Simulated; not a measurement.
Single-point calculation, with input and output: Ti

Ti (slab, 16 atoms in the cell), computed with DFT PBE+D3(BJ), scalar-relativistic, plane waves, PAW, no spin polarisation.

The structure derives from an entry of the Crystallography Open Database. It belongs to a series of runs on one base structure; here: the slab alone at its places under the adsorbate. Figures and captions count atoms from 1; the log counts them from 0 in places.

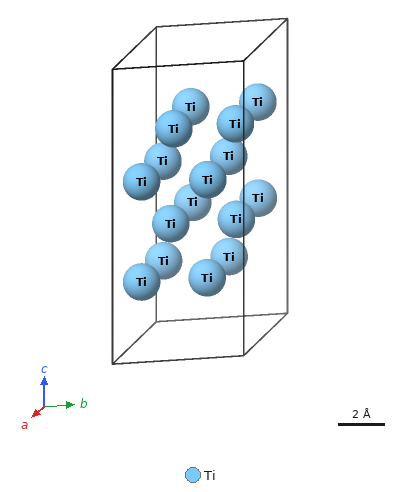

Figure 1. The structure as given in the input (spheres-only view of the cell of the calculation, with the vacuum cut short, seen slightly off an axis).

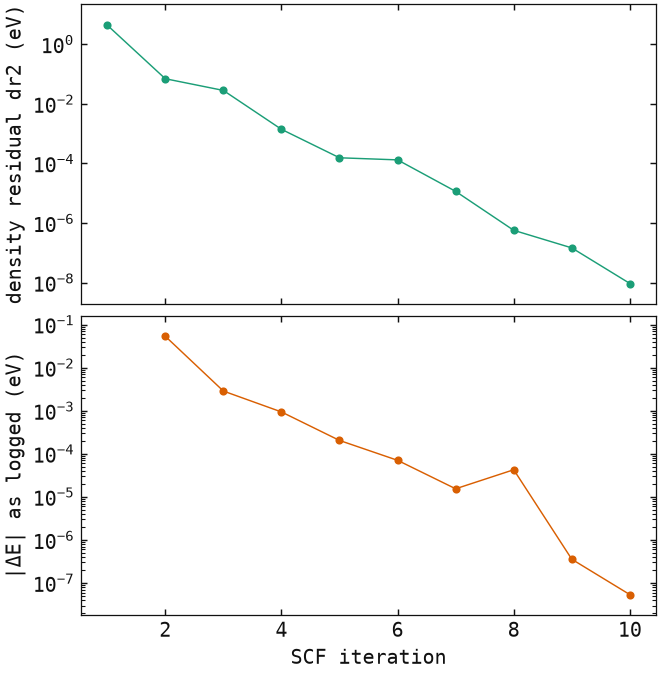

Figure 2. Convergence of the self-consistent field: density residual dr2 and size of the energy change against the SCF iteration. The residual falls at every step.

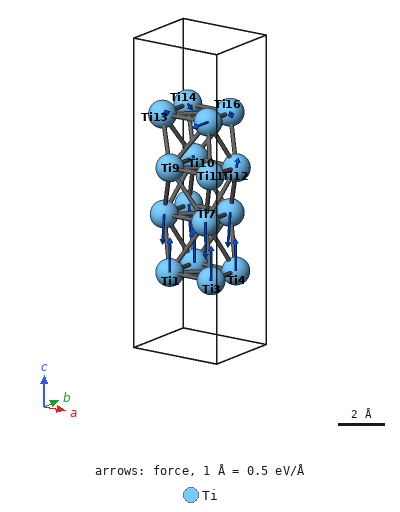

Figure 3. Forces on the atoms as blue arrows (ball-and-stick view of the cell of the calculation, with the vacuum cut short, seen slightly off an axis; atoms are numbered from 1 in the order of the input); the smallest are left out. The largest act on Ti7 (0.83 eV/Å); Ti6, Ti8 (0.82 eV/Å); Ti2 (0.81 eV/Å); Ti1, Ti3 (0.79 eV/Å), among others. The geometry is not a stationary point of this energy.

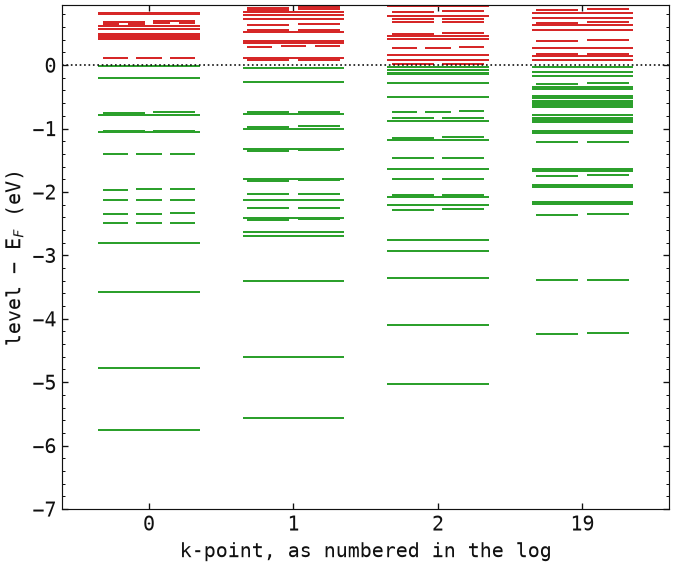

Figure 4. Kohn–Sham levels near the Fermi level (dotted) at the few k-points that the log prints; levels within 0.02 eV of each other stand side by side. The system is metallic on the full mesh.

The input and output of the run follow.

**The input**
```yaml
crystal:
  lattice:
    - [5.89999572, 0.0, 0.0]
    - [-2.94999786, 5.10954618, 0.0]
    - [0.0, 0.0, 27.5110989182]
  atoms:
    - { symbol: Ti, position: [0.333333335, 0.166666665, 0.3271406943] }
    - { symbol: Ti, position: [0.333333335, 0.666666665, 0.3271406943] }
    - { symbol: Ti, position: [0.833333335, 0.166666665, 0.3271406943] }
    - { symbol: Ti, position: [0.833333335, 0.666666665, 0.3271406943] }
    - { symbol: Ti, position: [0.166666665, 0.333333335, 0.412306321] }
    - { symbol: Ti, position: [0.166666665, 0.833333335, 0.412306321] }
    - { symbol: Ti, position: [0.666666665, 0.333333335, 0.412306321] }
    - { symbol: Ti, position: [0.666666665, 0.833333335, 0.412306321] }
    - { symbol: Ti, position: [0.3380202301, 0.1633029605, 0.4974844651] }
    - { symbol: Ti, position: [0.3314524927, 0.6629511961, 0.498236474] }
    - { symbol: Ti, position: [0.8253605349, 0.1633633036, 0.4974606131] }
    - { symbol: Ti, position: [0.8364634132, 0.6726350318, 0.494817721] }
    - { symbol: Ti, position: [0.1575111351, 0.3151957672, 0.5750929469] }
    - { symbol: Ti, position: [0.1579923831, 0.8268762461, 0.5757442298] }
    - { symbol: Ti, position: [0.6805091691, 0.3609886424, 0.5747705466] }
    - { symbol: Ti, position: [0.6689723137, 0.8268836931, 0.5756723549] }
basis:
  ecutwfc: 600.0
  fft_grid_basis: typed
kpoints:
  mp_grid: { grid: [6, 6, 1] }
hamiltonian:
  xc: pbe
  dispersion: d3bj
  pseudopotentials: { kind: paw }
scf:
  occupations: { method: gaussian, width: 0.1 }
output:
  forces: true
  eigenvalues: true
  write_density: true
  volumetric_format: npy
efield:
  axis: 3
  dipole_correction: true
  ramp_width: 0.04
```

Run as:
```bash
dft run input.yaml --threads 4 --pin off --max-ram 8847MiB --backend cpu --events-out ev --progress --plain --runs-dir out
```

**The program's output**
```
Engine: dft, x86_64-unknown-linux-gnu
Pseudopotentials: kind: paw
Pseudopotential: Ti, paw, valence charge 12, recommended cutoff 420 eV (normal), Ti.paw
Functional definition: PBE
  parameter kappa = 0.804
  parameter beta = 0.06672455060314922
  exchange = pbe_x(kappa = kappa, mu = beta*pi^2/3)
  correlation = pbe_c(beta = beta)
Crystal: 16 atoms, lattice volume = 829.358 Å³
Basis set: ecut = 600 eV, 27691 PW (Γ), exchange–correlation on 96×96×450 points (8 copies of the dense FFT grid, shifted against one another)
Bands: 116, of which v1, the nominal top of the filled ones, is band 96 counted from 1 (95 counted from 0)
Symmetry: 1 space group operations
Space group: P1 (ITA 1), of the structure as read, at distance tolerance 9.4e-5 Å
k-points: 20 of 36 (time reversal used)
Non-local potential: Ti, projectors of the file, l = 0: 3, l = 1: 2, l = 2: 3, l = 3: 1
PAW form: soft (Blöchl's): semilocal exchange-correlation on the pseudo side does not see the compensation charge
PAW one-centre angular grid: Ti, 590 points (default); XC on 64 Gauss nodes
Initial density: superposition of atomic densities (neutral atoms: chi_scale 0, normalization atom), corrected by the library's trained network
Initial wavefunctions: pseudopotential atomic-orbital guess
Functional: x = pbe(κ = 0.804, μ = 0.2195149727645171), c = pbe(β = 0.06672455060314922)
SCF iter   1: F=—  HF=-39994.198782 eV  |F-HF|=—  |Δ(HF+E_count)|=         —  Δρ=7.04e-3  dr2=4.35e0  ethr=1.77e-3  p=0.012 e·Å  D=2.63e-3 V/Å  ΔV_dip=-0.07 eV  dr2_dipole=1.24e0  V_vac-E_F(+/−)=4.03/4.10 eV  ⟨swp⟩=8.8  Hψ=10701  notcnv=0
efield: sawtooth ramp at fractional position 0.9314 (placed from the atoms, in the widest stretch of the axis that holds none; the zero of the levels goes with the place), width 0.0400; the density the first Hamiltonian is built on has a dipole p = 0.012 e·Å; the dipole correction subtracts the counter field D = 2.63e-3 V/Å, which shifts the + side's vacuum level by -0.07 eV against the − side's; the planar-averaged density in the ramp window peaks in size at 2.8e-6 e/Å³
preconditioner: auto → LDOS  [metal: Δε(μ)=0.028 eV  Ē_g=2.122 eV  σ=0.100 eV  W_gap=0.16  n_scr=114 (ndim 8)  ℏωp=10.3 eV  f_vac=0.595  D(μ)=32.15/eV (n_scr^D=280)  β→1.0]
SCF iter   2: F=—  HF=-39994.145293 eV  |F-HF|=—  |Δ(HF+E_count)|=   5.35e-2  Δρ=2.09e-3  dr2=6.91e-2  ethr=1.77e-3  p=0.009 e·Å  D=1.91e-3 V/Å  ΔV_dip=-0.05 eV  dr2_dipole=1.25e-3  V_vac-E_F(+/−)=4.35/4.40 eV  ⟨swp⟩=1.9  Hψ=2814  notcnv=0  defer=14
SCF iter   3: F=—  HF=-39994.148155 eV  |F-HF|=—  |Δ(HF+E_count)|=   2.86e-3  Δρ=8.79e-4  dr2=2.80e-2  ethr=3.60e-5  p=0.012 e·Å  D=2.66e-3 V/Å  ΔV_dip=-0.07 eV  dr2_dipole=4.49e-3  V_vac-E_F(+/−)=4.34/4.42 eV  ⟨swp⟩=3.4  Hψ=4607  notcnv=0  defer=48
SCF iter   4: F=—  HF=-39994.147219 eV  |F-HF|=—  |Δ(HF+E_count)|=   9.36e-4  Δρ=2.31e-4  dr2=1.39e-3  ethr=1.46e-5  p=0.015 e·Å  D=3.27e-3 V/Å  ΔV_dip=-0.09 eV  dr2_dipole=1.68e-4  V_vac-E_F(+/−)=4.36/4.45 eV  ⟨swp⟩=1.9  Hψ=2378  notcnv=0  defer=48
SCF iter   5: F=—  HF=-39994.147423 eV  |F-HF|=—  |Δ(HF+E_count)|=   2.04e-4  Δρ=1.02e-4  dr2=1.54e-4  ethr=7.21e-7  p=0.017 e·Å  D=3.72e-3 V/Å  ΔV_dip=-0.10 eV  dr2_dipole=2.61e-6  V_vac-E_F(+/−)=4.37/4.47 eV  ⟨swp⟩=2.5  Hψ=3003  notcnv=0  defer=48
SCF iter   6: F=—  HF=-39994.147494 eV  |F-HF|=—  |Δ(HF+E_count)|=   7.05e-5  Δρ=6.27e-5  dr2=1.31e-4  ethr=8.00e-8  p=0.018 e·Å  D=3.98e-3 V/Å  ΔV_dip=-0.11 eV  dr2_dipole=1.12e-5  V_vac-E_F(+/−)=4.37/4.48 eV  ⟨swp⟩=2.6  Hψ=3366  notcnv=0  defer=48
SCF iter   7: F=—  HF=-39994.147509 eV  |F-HF|=—  |Δ(HF+E_count)|=   1.54e-5  Δρ=1.72e-5  dr2=1.15e-5  ethr=6.83e-8  p=0.019 e·Å  D=4.12e-3 V/Å  ΔV_dip=-0.11 eV  dr2_dipole=6.89e-7  V_vac-E_F(+/−)=4.37/4.49 eV  ⟨swp⟩=1.9  Hψ=2355  notcnv=0  defer=48
SCF iter   8: F=—  HF=-39994.147552 eV  |F-HF|=—  |Δ(HF+E_count)|=   4.26e-5  Δρ=5.99e-6  dr2=5.68e-7  ethr=5.98e-9  p=0.019 e·Å  D=4.20e-3 V/Å  ΔV_dip=-0.12 eV  dr2_dipole=5.98e-9  V_vac-E_F(+/−)=4.38/4.49 eV  ⟨swp⟩=2.2  Hψ=2886  notcnv=0  defer=17
SCF iter   9: F=—  HF=-39994.147552 eV  |F-HF|=—  |Δ(HF+E_count)|=   3.56e-7  Δρ=2.78e-6  dr2=1.46e-7  ethr=5.21e-11  p=0.019 e·Å  D=4.23e-3 V/Å  ΔV_dip=-0.12 eV  dr2_dipole=4.23e-10  V_vac-E_F(+/−)=4.38/4.49 eV  ⟨swp⟩=27.5  Hψ=11236  notcnv=0
SCF iter  10: F=-39994.147552 eV  HF=-39994.147552 eV  |F-HF|=2.80e-8  |Δ(HF+E_count)|=   5.37e-8  Δρ=8.24e-7  dr2=9.34e-9  ethr=5.21e-11  p=0.019 e·Å  D=4.23e-3 V/Å  ΔV_dip=-0.12 eV  dr2_dipole=2.97e-10  V_vac-E_F(+/−)=4.38/4.49 eV  ⟨swp⟩=4.7  Hψ=6926  notcnv=0
SCF 1 converged in 10 iterations: F = -39994.147552 eV  dr2 = 9.34e-9
  greatest PAW one-centre occupation: 0.999 electrons in one spin orbital (limit 2), on the Ti atom at site 11 (counted from 0), in its partial waves of l = 0
SCF converged after 10 iterations
Free energy (F): -39994.147552 eV
Harris-Foulkes:  -39994.147552 eV  (|F-HF|=2.80e-8)
Internal energy: -39993.972112 eV  (E = F + TS)
E sigma→0 (E₀):  -39994.059832 eV
Entropy (-TS):   -0.175440 eV (-10.965 meV/atom)
Fermi energy:    1.657173 eV
Dipole field:    D = 0.004222 V/Å  (p = 0.019351 e·Å, saw-weighted, corrected)
Work function:   Φ+ = 4.3757 eV   Φ− = 4.4918 eV
Levels:          The Fermi level and band energies are counted from a zero that moves with the ramp; work functions are not
--- Per-component energies (eV) ---
  E_band       = -4763.816326
  E_kinetic    = 4347.135435
  E_local      = -244319.870236  (includes V_loc(G=0)·N_el)
  E_nonlocal   = 137.536598
  E_hartree    = 119873.732843
  E_xc         = -1549.380271
  E_vxc        = -1937.282372  (∫ρ·V_xc dr)
  E_paw        = -16764.026271  (= ΣΔE_a)
  E_vpaw       = -2738.781591  (= ΣTr[D̂ρ^β])
  E_aug_tail   = 0.000385  (compensation charges beyond the density's cutoff)
  E_efield     = 0.000041  (sawtooth field / dipole correction)
  E_vefield    = -0.033353  (∫n·V_field dr)
  E_ewald      = 98288.053200
  E_disp       = -7.153837  (pairwise vdW)
  E_smearing   = -0.175440  (= −TS)
  E_closure    = 0.000000  (closes the sum)
  Σ components = -39994.147552   (vs F -39994.147552, Δ=0.00e0)
--- Forces (eV/Å), atoms counted from 1 ---
  atom   1  Ti     0.00316144     0.00514174     0.79155440
  atom   2  Ti     0.00042993     0.00090282     0.80683504
  atom   3  Ti    -0.00300054     0.00472189     0.79166373
  atom   4  Ti    -0.00033666    -0.01312840     0.73978839
  atom   5  Ti     0.00016953    -0.04525459    -0.68593530
  atom   6  Ti     0.11146071     0.01908159    -0.80761634
  atom   7  Ti    -0.00070997     0.00376130    -0.83386320
  atom   8  Ti    -0.11084129     0.01786685    -0.80858740
  atom   9  Ti    -0.02831500     0.02110752     0.04563623
  atom  10  Ti     0.00118502    -0.06991801     0.04886314
  atom  11  Ti     0.02756289     0.01968199     0.04472598
  atom  12  Ti    -0.00167847     0.05984421     0.23323700
  atom  13  Ti     0.00121895     0.21945481     0.04202073
  atom  14  Ti     0.04601322     0.10382304    -0.15924761
  atom  15  Ti     0.00039947    -0.45113680    -0.09467071
  atom  16  Ti    -0.04671911     0.10404869    -0.15435164
  max |Σ_I F_I| component: 5.24e-5 eV/Å
--- Band table (eV; the first three rows and the last of 20) ---
  k-point 0: bands = ["-55.3052", "-55.2384", "-55.2318", "-55.2303", "-55.1964", "-55.1165", "-55.1105", "-55.0953", "-55.0696", "-55.0091", "-54.9876", "-54.9857", "-54.9386", "-54.8959", "-54.8874", "-54.8799", "-31.7554", "-31.7387", "-31.7349", "-31.7349", "-31.7025", "-31.6782", "-31.6780", "-31.6718", "-31.6673", "-31.6633", "-31.6620", "-31.6119", "-31.6025", "-31.5951", "-31.4571", "-31.4547", "-31.4543", "-31.3829", "-31.3817", "-31.3743", "-31.3638", "-31.3579", "-31.3505", "-31.3448", "-31.3002", "-31.2834", "-31.2804", "-31.2724", "-31.2724", "-31.2154", "-31.1930", "-31.1824", "-31.1691", "-31.1676", "-31.1632", "-31.1579", "-31.1564", "-31.1045", "-31.0955", "-31.0867", "-31.0603", "-31.0599", "-31.0443", "-31.0322", "-31.0288", "-31.0240", "-30.9497", "-30.9481", "-4.1048", "-3.1248", "-1.9258", "-1.1422", "-0.8361", "-0.8328", "-0.8323", "-0.6930", "-0.6861", "-0.6810", "-0.4694", "-0.4668", "-0.4634", "-0.3058", "-0.2990", "-0.2963", "0.2479", "0.2557", "0.2579", "0.5969", "0.6227", "0.6232", "0.8726", "0.9099", "0.9162", "1.4556", "1.6484", "1.7632", "1.7642", "1.7749", "2.0730", "2.1078", "2.1281", "2.1507", "2.2203", "2.2762", "2.3067", "2.3135", "2.3219", "2.3252", "2.3432", "2.3455", "2.4605", "2.4863", "2.7412", "2.7541", "2.7581", "2.7663", "2.7672", "2.8150", "2.8640", "2.8999"]
  k-point 1: bands = ["-55.3005", "-55.2410", "-55.2325", "-55.2318", "-55.1911", "-55.1167", "-55.1157", "-55.0954", "-55.0653", "-55.0107", "-54.9887", "-54.9876", "-54.9354", "-54.8977", "-54.8874", "-54.8810", "-31.7450", "-31.7215", "-31.7186", "-31.7094", "-31.6886", "-31.6649", "-31.6635", "-31.6604", "-31.6566", "-31.6520", "-31.6480", "-31.6062", "-31.5967", "-31.5873", "-31.4492", "-31.4489", "-31.4436", "-31.4032", "-31.3989", "-31.3721", "-31.3649", "-31.3546", "-31.3492", "-31.3438", "-31.3207", "-31.3048", "-31.2954", "-31.2797", "-31.2786", "-31.2128", "-31.1940", "-31.1915", "-31.1863", "-31.1818", "-31.1717", "-31.1673", "-31.1575", "-31.0958", "-31.0933", "-31.0861", "-31.0764", "-31.0671", "-31.0525", "-31.0442", "-31.0254", "-31.0202", "-30.9752", "-30.9536", "-3.9159", "-2.9438", "-1.7517", "-1.0398", "-0.9801", "-0.7876", "-0.7685", "-0.7581", "-0.6040", "-0.5935", "-0.4660", "-0.3731", "-0.3728", "-0.1672", "-0.1501", "-0.1426", "0.3069", "0.3214", "0.3290", "0.6480", "0.6817", "0.6896", "0.8825", "0.9140", "0.9215", "1.3961", "1.6163", "1.7377", "1.7398", "1.7636", "1.9453", "1.9594", "1.9631", "2.0033", "2.0408", "2.1809", "2.2087", "2.2126", "2.2898", "2.3077", "2.3806", "2.4493", "2.4991", "2.5294", "2.5437", "2.5623", "2.5739", "2.6549", "2.6693", "2.6712", "2.7409", "2.8384"]
  k-point 2: bands = ["-55.2876", "-55.2523", "-55.2343", "-55.2318", "-55.1771", "-55.1302", "-55.1165", "-55.0955", "-55.0540", "-55.0174", "-54.9940", "-54.9877", "-54.9268", "-54.9039", "-54.8874", "-54.8828", "-31.7171", "-31.6830", "-31.6798", "-31.6697", "-31.6625", "-31.6449", "-31.6409", "-31.6336", "-31.6242", "-31.6154", "-31.6095", "-31.5800", "-31.5771", "-31.5593", "-31.4627", "-31.4611", "-31.4209", "-31.4205", "-31.4164", "-31.4045", "-31.3717", "-31.3623", "-31.3529", "-31.3514", "-31.3304", "-31.3267", "-31.3194", "-31.2994", "-31.2631", "-31.2615", "-31.2368", "-31.2305", "-31.1934", "-31.1885", "-31.1747", "-31.1680", "-31.1588", "-31.1393", "-31.0880", "-31.0847", "-31.0789", "-31.0779", "-31.0704", "-31.0556", "-31.0383", "-31.0196", "-31.0105", "-30.9685", "-3.3767", "-2.4366", "-1.6984", "-1.2765", "-1.0964", "-0.6285", "-0.6130", "-0.5487", "-0.4176", "-0.3844", "-0.3840", "-0.1374", "-0.1349", "0.0232", "0.1895", "0.1980", "0.4806", "0.5073", "0.5214", "0.7718", "0.8279", "0.8288", "0.9137", "0.9227", "0.9304", "1.1489", "1.3790", "1.5180", "1.5393", "1.5768", "1.6227", "1.6703", "1.6782", "1.7349", "1.8181", "1.9295", "1.9348", "1.9440", "2.0731", "2.1209", "2.1502", "2.1660", "2.3425", "2.3444", "2.3780", "2.3882", "2.4270", "2.4978", "2.5040", "2.5916", "2.6434", "2.6568"]
  k-point 19: bands = ["-55.2727", "-55.2666", "-55.2359", "-55.2307", "-55.1644", "-55.1446", "-55.1146", "-55.0957", "-55.0449", "-55.0237", "-54.9985", "-54.9862", "-54.9201", "-54.9074", "-54.8929", "-54.8803", "-31.6853", "-31.6786", "-31.6587", "-31.6567", "-31.6551", "-31.6339", "-31.6272", "-31.6231", "-31.6124", "-31.5970", "-31.5744", "-31.5554", "-31.5197", "-31.5135", "-31.4927", "-31.4894", "-31.4788", "-31.4460", "-31.4323", "-31.4157", "-31.3815", "-31.3584", "-31.3414", "-31.3271", "-31.3256", "-31.3204", "-31.3164", "-31.3046", "-31.2784", "-31.2634", "-31.2628", "-31.2596", "-31.2346", "-31.2073", "-31.1858", "-31.1605", "-31.1309", "-31.1210", "-31.1165", "-31.1064", "-31.1009", "-31.0813", "-31.0739", "-31.0654", "-31.0411", "-31.0272", "-30.9999", "-30.9788", "-2.5797", "-2.5743", "-1.7359", "-1.7270", "-0.7043", "-0.6871", "-0.5383", "-0.5041", "-0.2654", "-0.2398", "-0.0860", "-0.0722", "-0.0152", "0.0127", "0.4374", "0.4485", "0.5791", "0.6193", "0.7673", "0.7976", "0.8216", "0.8706", "1.0045", "1.0248", "1.0619", "1.0840", "1.1437", "1.1688", "1.2736", "1.3083", "1.3620", "1.3696", "1.4885", "1.5450", "1.6353", "1.7401", "1.8025", "1.8269", "1.8392", "1.9285", "2.0393", "2.0534", "2.2122", "2.2873", "2.3275", "2.3446", "2.3959", "2.4740", "2.5227", "2.5425", "2.6472", "2.6786"]
```

**Key numbers**

| quantity | value |
| --- | --- |
| outcome | converged |
| electrons treated | 192 |
| free energy | −39994.1476 eV |
| work function, top face | 4.38 eV |
| work function, bottom face | 4.49 eV |
| Fermi energy | 1.657 eV |
| gap on the k-point mesh | none (metallic) |
| work function (upper face) | 4.38 eV |
| largest force (length of the vector) | 0.834 eV/Å |
| hardware | 4 threads of Intel Xeon @ 2.50GHz (Skylake/Cascade Lake), 32 GiB of memory available, shared host |
| wall time | 81 s (CPU time 5.2 min) |
| peak memory | 4.3 GiB |
